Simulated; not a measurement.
H2Se3 (charge +1): single-point calculation

The run: single-point calculation of H2Se3, charge +1, multiplicity 2. Method and program: UKS rPW86-PBE-d3bj/def2-SVPD.

The geometry comes from this level: PBE0-D4/def2-SVP.

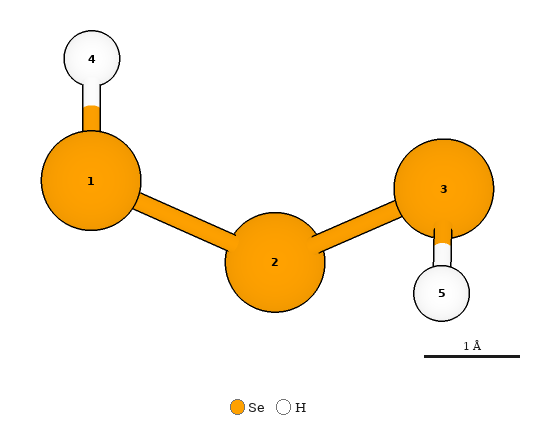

Fig. 1: The input geometry (ball-and-stick view, seen at a tilt; atoms are numbered from 1 in the order of the input). Bond lengths as drawn: H–Se 1.48 Å and Se–Se 2.33 Å.

### Input
```yaml
crystal:
  periodic: [false, false, false]
  atoms:
    - {symbol: Se, position_ang: [0.719075, -0.224955, 1.718790]}
    - {symbol: Se, position_ang: [-0.325750, 1.132567, 0.134798]}
    - {symbol: Se, position_ang: [-0.599212, -0.190372, -1.767375]}
    - {symbol: H, position_ang: [2.102488, 0.057250, 1.289439]}
    - {symbol: H, position_ang: [-1.896592, -0.774490, -1.375652]}
basis:
  gaussian: {orbitals: def2-SVPD}
total_charge: 1
magnetization: {spin_polarized: true, initial_magnetization: 1}
hamiltonian: {xc: {name: rPW86-PBE}, dispersion: d3bj}
scf: {omitted_lower_state_checks: [starts]}
```

Hardware: 4 threads of Arm Neoverse V1, 23 GiB of memory available, shared host.

Run as:
```bash
dft run in.yaml --threads 4 --pin off --events-out ev --progress --plain --max-ram 3916MiB
```

### Output
```
Functional definition: rPW86-PBE
  name "rPW86-PBE"
  cite "Murray, Lee & Langreth, J. Chem. Theory Comput. 5, 2754 (2009) doi:10.1021/ct900365q"
  cite "Perdew, Burke & Ernzerhof, Phys. Rev. Lett. 77, 3865 (1996) doi:10.1103/PhysRevLett.77.3865"
  parent pbe
  exchange = rpw86_x
  correlation = pbe_c
these checks for a lower state are left out or cut short: starts
1481 factors; their error is unknown
mean field evaluation 1: about -196116.1672 eV, gradient 1.6e1 eV
mean field evaluation 2: about -196108.5027 eV, gradient 3.5e1 eV
mean field evaluation 4: about -196117.6519 eV, gradient 4.3e0 eV
mean field evaluation 8: about -196117.7852 eV, gradient 8.6e-1 eV
mean field evaluation 16: about -196117.7759 eV, gradient 1.1e-3 eV
mean field -196117.77590008 eV, -7207.1953309248 hartree, gradient 1.4e-5 eV, S^2 0.752967; 0 other end points of the search recorded, 0 dependent functions left out
reference -196117.77607628 eV, -7207.1953374002 hartree; 52, 51 occupied and 87, 88 virtual orbitals, 1481 factors
Total energy: -196117.93073537 eV, -7207.2010210167 hartree
Checks for a lower state left out: starts
```

### Key numbers

| quantity | value |
| --- | --- |
| outcome | converged |
| total energy | −196117.9307 eV |
| mean-field energy | −196117.7761 eV |
| dispersion energy | −0.1547 eV |
| ⟨S²⟩ | 0.753 |
| SCF solution under orbital rotations | stable |
| wall time | 9 s (CPU time 34 s) |
| peak memory | 0.37 GiB |
